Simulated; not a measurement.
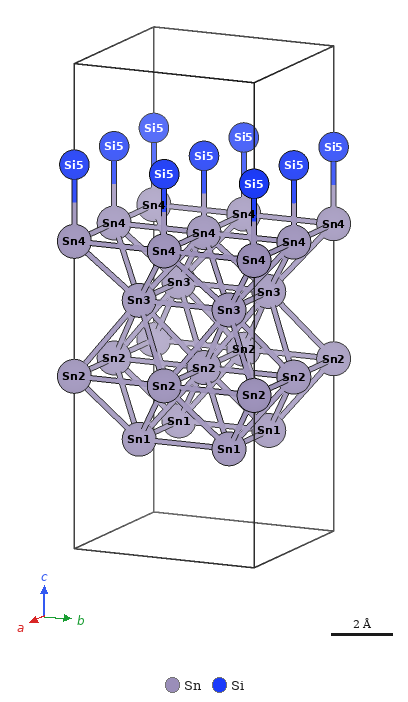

Figure 1. The structure as given in the input (ball-and-stick view of the 2 × 2 repeat of the cell, with the vacuum cut short, seen slightly off an axis; atoms are numbered from 1 in the order of the input).

**Sn4Si: single-point calculation**

The run: single-point calculation of Sn4Si (slab, 5 atoms in the cell). Method and program: DFT, PBEsol, plane waves, PAW, Ueff = 20 eV on Sn p, no spin polarisation.

The structure derives from an entry of the Crystallography Open Database. Some settings of this run were made unusual or wrong on purpose. Figures and captions count atoms from 1; the log counts them from 0 in places.

### The input
```yaml
crystal:
  lattice:
    - [3.4135078681, 0.0, 0.0]
    - [0.3483379194, 3.3956879508, 0.0]
    - [0.0, 0.0, 25.8617357729]
  atoms:
    - { symbol: Sn, position: [0.5, 0.5, 0.3286709011] }
    - { symbol: Sn, position: [0.0, 0.0, 0.4171121904] }
    - { symbol: Sn, position: [0.5, 0.5, 0.5111548529] }
    - { symbol: Sn, position: [0.0, 0.0, 0.5944038015] }
    - { symbol: Si, position: [0.0, 0.0, 0.6951512521] }
basis:
  ecutwfc: 420
kpoints:
  mp_grid: { grid: [9, 9, 1] }
hamiltonian:
  xc: pbesol
  hubbard: { sites: [{ species: Sn, l: p, u_eff: 20.0 }] }
scf:
  occupations: { method: gaussian, width: 0.1 }
  max_iter: 50
output:
  forces: true
  eigenvalues: true
efield:
  axis: 3
  dipole_correction: true
  ramp_width: 0.04
```

Run on 1 thread of Intel Xeon (Granite Rapids), 32 GiB of memory available, shared host.

Launch command:
```bash
dft run input.yaml --threads 1 --pin off --max-ram 2560MiB --backend cpu --events-out ev --progress --plain --runs-dir out
```

### What the program printed
```
Sn: projections on atomic orbitals take those of the free atom [Kr] 4d10 5s2 5p2, of charge +0.00 (hamiltonian.pseudopotentials.projection_atoms); the dataset's partial waves leave at most 5.0e-6 of an orbital's norm unspanned inside its sphere
Si: projections on atomic orbitals take those of the free atom [Ne] 3s2 3p2, of charge +0.00 (hamiltonian.pseudopotentials.projection_atoms); the dataset's partial waves leave at most 6.1e-8 of an orbital's norm unspanned inside its sphere
Engine: dft, x86_64-unknown-linux-gnu
Pseudopotentials: kind: paw
Pseudopotential: Sn, paw, valence charge 14, recommended cutoff 420 eV (normal), Sn.paw
Pseudopotential: Si, paw, valence charge 4, recommended cutoff 420 eV (normal), Si.paw
Functional definition: PBEsol
  exchange = pbesol_x
  correlation = pbesol_c
Crystal: 5 atoms, lattice volume = 299.769 Å³
Basis set: ecut = 420 eV, 5917 PW (Γ), exchange–correlation on 48×48×360 points (8 copies of the dense FFT grid, shifted against one another)
Bands: 36, of which v1, the nominal top of the filled ones, is band 30 counted from 1 (29 counted from 0)
Symmetry: 4 space group operations
Space group: Cmm2 (ITA 35), of the structure as read, at distance tolerance 6.7e-5 Å
k-points: 25 of 81
Non-local potential: Sn, projectors of the file, l = 0: 2, l = 1: 2, l = 2: 2, l = 3: 2
Non-local potential: Si, projectors of the file, l = 0: 2, l = 1: 2, l = 2: 2
PAW form: soft (Blöchl's): semilocal exchange-correlation on the pseudo side does not see the compensation charge
PAW frozen core: Sn, regenerated for the run's functional, and the local potential with it (the file was generated under x = pbe(κ = 0.804, μ = 0.2195149727645171), c = pbe(β = 0.06672455060314922))
PAW frozen core: Si, regenerated for the run's functional, and the local potential with it (the file was generated under x = pbe(κ = 0.804, μ = 0.2195149727645171), c = pbe(β = 0.06672455060314922))
PAW one-centre angular grid: Sn, 590 points (default); XC on 64 Gauss nodes
PAW one-centre angular grid: Si, 110 points (default); XC on 64 Gauss nodes
Initial density: superposition of atomic densities (neutral atoms: chi_scale 0, normalization atom)
Initial wavefunctions: pseudopotential atomic-orbital guess
Functional: x = pbesol(κ = 0.804, μ = 0.12345679012345678), c = pbesol(β = 0.046)
SCF iter   1: F=—  HF=-24365.334002 eV  |F-HF|=—  |Δ(HF+E_count)|=         —  Δρ=2.47e-2  dr2=6.95e1  ethr=3.10e-3  p=-0.000 e·Å  D=-2.19e-8 V/Å  ΔV_dip=0.00 eV  dr2_dipole=4.53e1  V_vac-E_F(+/−)=3.31/3.31 eV  ⟨swp⟩=9.5  Hψ=4394  notcnv=0
efield: sawtooth ramp at fractional position 0.9919 (placed from the atoms, in the widest stretch of the axis that holds none; the zero of the levels goes with the place), width 0.0400; the density the first Hamiltonian is built on has a dipole p = -0.000 e·Å; the dipole correction subtracts the counter field D = -2.19e-8 V/Å, which shifts the + side's vacuum level by +0.00 eV against the − side's; the planar-averaged density in the ramp window peaks in size at 4.9e-8 e/Å³
preconditioner: auto → LDOS  [metal: Δε(μ)=0.007 eV  Ē_g=7.165 eV  σ=0.100 eV  W_gap=0.04  n_scr=44 (ndim 8)  ℏωp=9.6 eV  f_vac=0.483  D(μ)=2.61/eV (n_scr^D=10)  β→1.0]
SCF iter   2: F=—  HF=-24362.629567 eV  |F-HF|=—  |Δ(HF+E_count)|=    2.70e0  Δρ=1.06e-2  dr2=5.82e0  ethr=3.10e-3  p=-0.408 e·Å  D=-2.46e-1 V/Å  ΔV_dip=6.37 eV  dr2_dipole=8.96e-1  V_vac-E_F(+/−)=5.28/-1.08 eV  ⟨swp⟩=6.6  Hψ=2498  notcnv=0  defer=29
SCF iter   3: F=—  HF=-24363.480459 eV  |F-HF|=—  |Δ(HF+E_count)|=   8.51e-1  Δρ=8.99e-3  dr2=3.62e0  ethr=3.10e-3  p=-0.325 e·Å  D=-1.96e-1 V/Å  ΔV_dip=5.08 eV  dr2_dipole=3.10e0  V_vac-E_F(+/−)=5.74/0.68 eV  ⟨swp⟩=5.4  Hψ=1890  notcnv=0  defer=31
SCF iter   4: F=—  HF=-24365.074332 eV  |F-HF|=—  |Δ(HF+E_count)|=    1.59e0  Δρ=1.11e-2  dr2=2.83e0  ethr=3.10e-3  p=-0.236 e·Å  D=-1.43e-1 V/Å  ΔV_dip=3.69 eV  dr2_dipole=2.94e-2  V_vac-E_F(+/−)=5.12/1.45 eV  ⟨swp⟩=4.6  Hψ=1918  notcnv=0  defer=28
SCF iter   5: F=—  HF=-24367.945902 eV  |F-HF|=—  |Δ(HF+E_count)|=    2.87e0  Δρ=1.47e-2  dr2=5.38e0  ethr=3.10e-3  p=-0.181 e·Å  D=-1.09e-1 V/Å  ΔV_dip=2.83 eV  dr2_dipole=3.64e-1  V_vac-E_F(+/−)=5.09/2.26 eV  ⟨swp⟩=4.9  Hψ=1870  notcnv=0  defer=26
SCF iter   6: F=—  HF=-24368.515590 eV  |F-HF|=—  |Δ(HF+E_count)|=   5.70e-1  Δρ=1.15e-2  dr2=2.17e0  ethr=3.10e-3  p=0.042 e·Å  D=2.53e-2 V/Å  ΔV_dip=-0.65 eV  dr2_dipole=1.03e-1  V_vac-E_F(+/−)=4.99/5.64 eV  ⟨swp⟩=4.8  Hψ=1743  notcnv=0  defer=34
SCF iter   7: F=—  HF=-24370.830089 eV  |F-HF|=—  |Δ(HF+E_count)|=    2.31e0  Δρ=1.19e-2  dr2=4.28e0  ethr=3.10e-3  p=0.054 e·Å  D=3.26e-2 V/Å  ΔV_dip=-0.84 eV  dr2_dipole=2.08e-2  V_vac-E_F(+/−)=4.86/5.70 eV  ⟨swp⟩=4.5  Hψ=1510  notcnv=0  defer=33
SCF iter   8: F=—  HF=-24372.039425 eV  |F-HF|=—  |Δ(HF+E_count)|=    1.21e0  Δρ=7.66e-3  dr2=2.08e0  ethr=3.10e-3  p=0.213 e·Å  D=1.29e-1 V/Å  ΔV_dip=-3.33 eV  dr2_dipole=1.27e0  V_vac-E_F(+/−)=4.64/7.96 eV  ⟨swp⟩=5.2  Hψ=1837  notcnv=0  defer=36
SCF iter   9: F=—  HF=-24375.504403 eV  |F-HF|=—  |Δ(HF+E_count)|=    3.46e0  Δρ=1.45e-2  dr2=5.68e0  ethr=3.10e-3  p=0.242 e·Å  D=1.46e-1 V/Å  ΔV_dip=-3.78 eV  dr2_dipole=1.71e0  V_vac-E_F(+/−)=4.03/7.79 eV  ⟨swp⟩=5.3  Hψ=1820  notcnv=0  defer=36  recentre
SCF iter  10: F=—  HF=-24370.936492 eV  |F-HF|=—  |Δ(HF+E_count)|=    4.57e0  Δρ=1.31e-2  dr2=2.40e0  ethr=3.10e-3  p=-0.114 e·Å  D=-6.91e-2 V/Å  ΔV_dip=1.79 eV  dr2_dipole=1.65e-1  V_vac-E_F(+/−)=4.30/2.51 eV  ⟨swp⟩=5.2  Hψ=1986  notcnv=0  defer=34
SCF iter  11: F=—  HF=-24377.265865 eV  |F-HF|=—  |Δ(HF+E_count)|=    6.33e0  Δρ=1.18e-2  dr2=1.86e0  ethr=3.10e-3  p=-0.066 e·Å  D=-3.96e-2 V/Å  ΔV_dip=1.02 eV  dr2_dipole=2.93e-1  V_vac-E_F(+/−)=4.35/3.34 eV  ⟨swp⟩=6.8  Hψ=2399  notcnv=0  defer=31
SCF iter  12: F=—  HF=-24379.578582 eV  |F-HF|=—  |Δ(HF+E_count)|=    2.31e0  Δρ=8.81e-3  dr2=1.13e0  ethr=3.10e-3  p=-0.135 e·Å  D=-8.12e-2 V/Å  ΔV_dip=2.10 eV  dr2_dipole=3.06e-3  V_vac-E_F(+/−)=4.05/1.97 eV  ⟨swp⟩=5.2  Hψ=1788  notcnv=0  defer=37
SCF iter  13: F=—  HF=-24378.134539 eV  |F-HF|=—  |Δ(HF+E_count)|=    1.44e0  Δρ=1.70e-2  dr2=1.43e1  ethr=1.89e-3  p=-0.316 e·Å  D=-1.91e-1 V/Å  ΔV_dip=4.93 eV  dr2_dipole=1.63e1  V_vac-E_F(+/−)=4.21/-0.71 eV  ⟨swp⟩=9.1  Hψ=3169  notcnv=0  defer=35  recentre
SCF iter  14: F=—  HF=-24377.512099 eV  |F-HF|=—  |Δ(HF+E_count)|=   6.22e-1  Δρ=1.23e-2  dr2=2.34e0  ethr=1.89e-3  p=0.027 e·Å  D=1.65e-2 V/Å  ΔV_dip=-0.43 eV  dr2_dipole=4.51e-3  V_vac-E_F(+/−)=4.01/4.44 eV  ⟨swp⟩=6.6  Hψ=2299  notcnv=0  defer=38
SCF iter  15: F=—  HF=-24379.109792 eV  |F-HF|=—  |Δ(HF+E_count)|=    1.60e0  Δρ=9.81e-3  dr2=1.15e0  ethr=1.89e-3  p=-0.103 e·Å  D=-6.19e-2 V/Å  ΔV_dip=1.60 eV  dr2_dipole=4.74e-3  V_vac-E_F(+/−)=3.84/2.24 eV  ⟨swp⟩=5.1  Hψ=1656  notcnv=0  defer=37
SCF iter  16: F=—  HF=-24381.442807 eV  |F-HF|=—  |Δ(HF+E_count)|=    2.33e0  Δρ=5.40e-3  dr2=2.42e-1  ethr=1.89e-3  p=-0.268 e·Å  D=-1.62e-1 V/Å  ΔV_dip=4.18 eV  dr2_dipole=1.74e-2  V_vac-E_F(+/−)=3.54/-0.63 eV  ⟨swp⟩=5.9  Hψ=2334  notcnv=0  defer=38
SCF iter  17: F=—  HF=-24381.427317 eV  |F-HF|=—  |Δ(HF+E_count)|=   1.55e-2  Δρ=1.70e-3  dr2=2.20e-2  ethr=4.04e-4  p=-0.213 e·Å  D=-1.29e-1 V/Å  ΔV_dip=3.33 eV  dr2_dipole=7.61e-3  V_vac-E_F(+/−)=3.60/0.28 eV  ⟨swp⟩=5.9  Hψ=2046  notcnv=0  defer=34
SCF iter  18: F=—  HF=-24381.461256 eV  |F-HF|=—  |Δ(HF+E_count)|=   3.39e-2  Δρ=7.09e-4  dr2=7.68e-3  ethr=3.67e-5  p=-0.177 e·Å  D=-1.07e-1 V/Å  ΔV_dip=2.76 eV  dr2_dipole=5.62e-3  V_vac-E_F(+/−)=3.62/0.86 eV  ⟨swp⟩=4.1  Hψ=2036  notcnv=0  defer=35
SCF iter  19: F=—  HF=-24381.459926 eV  |F-HF|=—  |Δ(HF+E_count)|=   1.33e-3  Δρ=2.58e-4  dr2=2.54e-3  ethr=1.28e-5  p=-0.157 e·Å  D=-9.46e-2 V/Å  ΔV_dip=2.45 eV  dr2_dipole=2.92e-3  V_vac-E_F(+/−)=3.60/1.16 eV  ⟨swp⟩=2.4  Hψ=1705  notcnv=0  defer=36
SCF iter  20: F=—  HF=-24381.459555 eV  |F-HF|=—  |Δ(HF+E_count)|=   3.71e-4  Δρ=1.90e-4  dr2=1.95e-3  ethr=4.24e-6  p=-0.147 e·Å  D=-8.88e-2 V/Å  ΔV_dip=2.30 eV  dr2_dipole=2.51e-3  V_vac-E_F(+/−)=3.60/1.31 eV  ⟨swp⟩=2.5  Hψ=1162  notcnv=0  defer=35
SCF iter  21: F=—  HF=-24381.459784 eV  |F-HF|=—  |Δ(HF+E_count)|=   2.29e-4  Δρ=4.46e-4  dr2=3.79e-3  ethr=3.26e-6  p=-0.089 e·Å  D=-5.40e-2 V/Å  ΔV_dip=1.40 eV  dr2_dipole=1.51e-3  V_vac-E_F(+/−)=3.60/2.20 eV  ⟨swp⟩=6.3  Hψ=2450  notcnv=0  defer=42
SCF iter  22: F=—  HF=-24381.458545 eV  |F-HF|=—  |Δ(HF+E_count)|=   1.24e-3  Δρ=1.39e-4  dr2=2.90e-4  ethr=3.26e-6  p=-0.103 e·Å  D=-6.22e-2 V/Å  ΔV_dip=1.61 eV  dr2_dipole=9.46e-5  V_vac-E_F(+/−)=3.60/1.99 eV  ⟨swp⟩=3.4  Hψ=1657  notcnv=0  defer=40
SCF iter  23: F=—  HF=-24381.458446 eV  |F-HF|=—  |Δ(HF+E_count)|=   9.88e-5  Δρ=5.58e-5  dr2=2.40e-5  ethr=4.83e-7  p=-0.107 e·Å  D=-6.43e-2 V/Å  ΔV_dip=1.66 eV  dr2_dipole=8.55e-6  V_vac-E_F(+/−)=3.60/1.93 eV  ⟨swp⟩=2.5  Hψ=1620  notcnv=0  defer=37
SCF iter  24: F=—  HF=-24381.458447 eV  |F-HF|=—  |Δ(HF+E_count)|=   1.42e-6  Δρ=1.52e-5  dr2=1.12e-6  ethr=4.00e-8  p=-0.108 e·Å  D=-6.50e-2 V/Å  ΔV_dip=1.68 eV  dr2_dipole=2.23e-7  V_vac-E_F(+/−)=3.60/1.92 eV  ⟨swp⟩=3.2  Hψ=1668  notcnv=0  defer=36
SCF iter  25: F=-24381.458447 eV  HF=-24381.458447 eV  |F-HF|=2.61e-8  |Δ(HF+E_count)|=   2.28e-7  Δρ=5.13e-6  dr2=8.01e-8  ethr=1.67e-10  p=-0.108 e·Å  D=-6.50e-2 V/Å  ΔV_dip=1.68 eV  dr2_dipole=1.28e-9  V_vac-E_F(+/−)=3.60/1.91 eV  ⟨swp⟩=18.9  Hψ=7255  notcnv=0
SCF 1 converged in 25 iterations: F = -24381.458447 eV  dr2 = 8.01e-8
  greatest PAW one-centre occupation: 0.994 electrons in one spin orbital (limit 2), on the Sn atom at site 2 (counted from 0), in its partial waves of l = 2
```

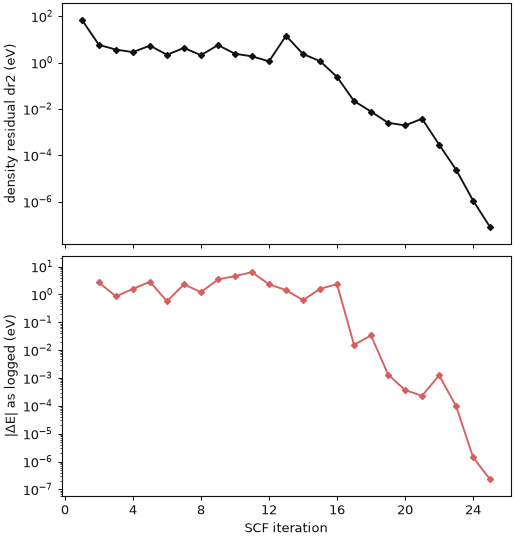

Figure 2. Convergence of the self-consistent field: density residual dr2 and size of the energy change against the SCF iteration. The residual falls unevenly and jumps up by a factor of two or more 2 times on the way down.

```
SCF converged after 25 iterations
Free energy (F): -24381.458447 eV
Harris-Foulkes:  -24381.458447 eV  (|F-HF|=2.61e-8)
Internal energy: -24381.454156 eV  (E = F + TS)
E sigma→0 (E₀):  -24381.456302 eV
Entropy (-TS):   -0.004291 eV (-0.858 meV/atom)
Fermi energy:    3.635112 eV
Dipole field:    D = -0.065081 V/Å  (p = -0.107814 e·Å, saw-weighted, corrected)
Work function:   Φ+ = 3.5971 eV   Φ− = 1.9140 eV
Levels:          The Fermi level and band energies are counted from a zero that moves with the ramp; work functions are not
--- Per-component energies (eV) ---
  E_band       = -862.449949
  E_kinetic    = 816.280571
  E_local      = -48404.898550  (includes V_loc(G=0)·N_el)
  E_nonlocal   = -96.382763
  E_hartree    = 24361.634390
  E_xc         = -1581.032711
  E_vxc        = -444.137065  (∫ρ·V_xc dr)
  E_hubbard    = 9.350335  (on-site DFT+U / exact-exchange correction)
  E_vhub       = -62.567117  (the Hubbard potential's part of the band-sum identity)
  E_paw        = -16740.304227  (= ΣΔE_a)
  E_vpaw       = -1390.616680  (= ΣTr[D̂ρ^β])
  E_aug_tail   = 0.000007  (compensation charges beyond the density's cutoff)
  E_efield     = 0.003508  (sawtooth field / dipole correction)
  E_vefield    = -3.384887  (∫n·V_field dr)
  E_ewald      = 17252.724365
  E_core_change = 1.170920  (= ΣΔE_core)
  E_smearing   = -0.004291  (= −TS)
  E_closure    = -0.000000  (closes the sum)
  Σ components = -24381.458447   (vs F -24381.458447, Δ=0.00e0)
--- Forces (eV/Å), atoms counted from 1 ---
  atom   1  Sn     0.00000000    -0.00000000    -3.37721125
  atom   2  Sn     0.00000000     0.00000000    -0.79860954
  atom   3  Sn    -0.00000000     0.00000000     0.26959890
  atom   4  Sn     0.00000000     0.00000000     1.28272458
  atom   5  Si     0.00000000     0.00000000     2.62374780
  max |Σ_I F_I| component: 2.50e-4 eV/Å
--- Band table (eV; the first three rows and the last of 25) ---
  k-point 0: bands = ["-21.3856", "-21.2134", "-21.1144", "-20.9434", "-20.6286", "-20.6083", "-20.5406", "-20.2339", "-20.2251", "-20.0845", "-18.9362", "-18.8844", "-18.3198", "-18.2923", "-18.2444", "-18.1657", "-17.9664", "-17.7059", "-17.5744", "-17.3749", "-13.4045", "-11.4505", "-8.5911", "-4.6941", "-3.1914", "-2.4119", "-1.6362", "-1.3231", "1.2143", "3.6694", "5.5685", "6.0219", "6.2614", "6.5984", "6.7423", "6.9981"]
  k-point 1: bands = ["-21.3706", "-21.2173", "-21.1009", "-20.9496", "-20.6308", "-20.6101", "-20.5285", "-20.2444", "-20.2300", "-20.0746", "-18.9337", "-18.8875", "-18.3204", "-18.2814", "-18.2435", "-18.1710", "-17.9697", "-17.6971", "-17.5768", "-17.3774", "-12.8517", "-11.1170", "-8.6100", "-5.1870", "-3.2817", "-2.6080", "-1.6435", "-1.0307", "0.7551", "3.8632", "5.2697", "5.7200", "6.4882", "6.5151", "7.0187", "7.3059"]
  k-point 2: bands = ["-21.3389", "-21.2270", "-21.0725", "-20.9653", "-20.6440", "-20.6060", "-20.5048", "-20.2726", "-20.2331", "-20.0545", "-18.9264", "-18.8958", "-18.3189", "-18.2539", "-18.2396", "-18.1859", "-17.9785", "-17.6713", "-17.5826", "-17.3834", "-11.6370", "-10.3669", "-8.4302", "-5.6975", "-3.5677", "-3.0712", "-1.8035", "-0.8239", "-0.5179", "3.5264", "4.2029", "6.1337", "6.6860", "6.9334", "7.4321", "7.8641"]
  k-point 24: bands = ["-21.3196", "-21.1807", "-21.0622", "-20.9116", "-20.6727", "-20.6622", "-20.4349", "-20.2595", "-20.2578", "-19.9832", "-18.9420", "-18.8951", "-18.3704", "-18.2349", "-18.1925", "-18.0911", "-18.0262", "-17.6115", "-17.5154", "-17.4088", "-8.0184", "-7.7291", "-7.2885", "-6.8464", "-5.1959", "-4.1179", "-2.4729", "-1.2920", "0.0765", "1.9704", "2.6194", "5.2249", "5.5888", "5.9241", "6.7166", "7.2894"]
Occupation matrices written to [file]
```

### What the run reported

| quantity | value |
| --- | --- |
| outcome | converged |
| electrons treated | 60 |
| free energy | −24381.4584 eV |
| Fermi energy | 3.635 eV |
| gap on the k-point mesh | none (metallic) |
| largest force (length of the vector) | 3.377 eV/Å |
| wall time | 37 s |
| peak memory | 0.69 GiB |

### What went wrong

A setting was made wrong on purpose: an enormous or negative U (`hamiltonian.hubbard`). Such a U drives the occupations to unphysical values. The run converged all the same; its numbers are those of the faulty input and shouldn't be used.
